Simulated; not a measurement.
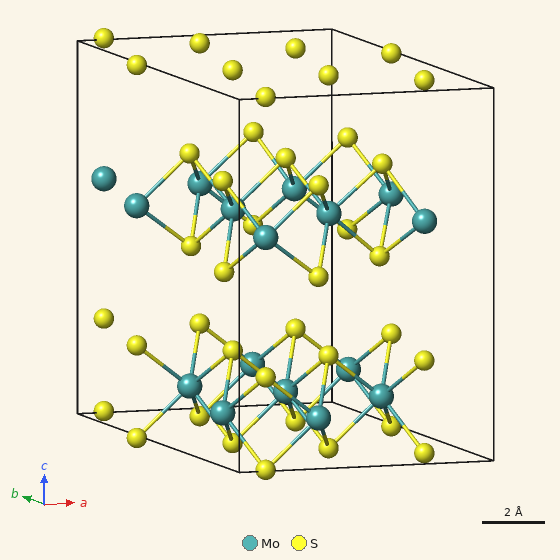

Ball-and-stick representation of a periodic structure, projected from a general direction. The frame is the supercell; atoms at its boundary are shown with their periodic copies. The host is MoS2, in a cell of 42 sites, and the cell carries a charge of -1.

### Which defect is modelled here, and what are its neighbours?

A sulfur vacancy. Around the empty site lie three Mo at about 2.4 Å.

Level of theory and settings: DFT PBEsol, scalar-relativistic, plane waves, PAW, an energy cutoff of 420 eV, k-grid 2×2×2, Gaussian smearing of 0.01 eV, collinear spins.

### Does the defective cell carry a moment?

Yes, a net moment of 1.0 μB per cell in this solution.

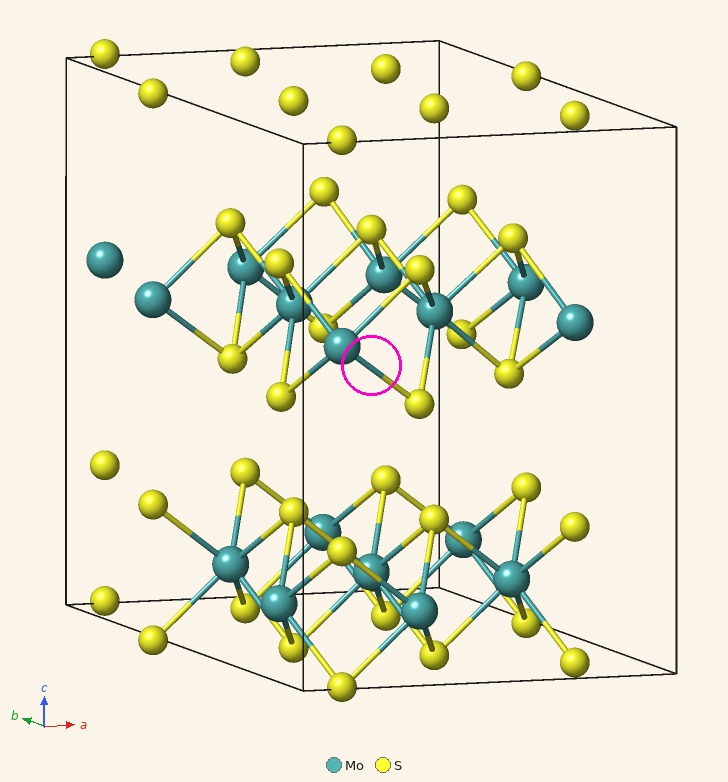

The same cell with a ring at the defect's site.

The atoms were relaxed in the host's cell with DFT PBEsol, scalar-relativistic, plane waves, PAW.

The PBEsol relaxation behind this (41 atoms in its input) took 8.4 min on 4 threads of Arm Neoverse N1, with a peak memory of 5.1 GiB. The machine was shared, and the program was a development build.
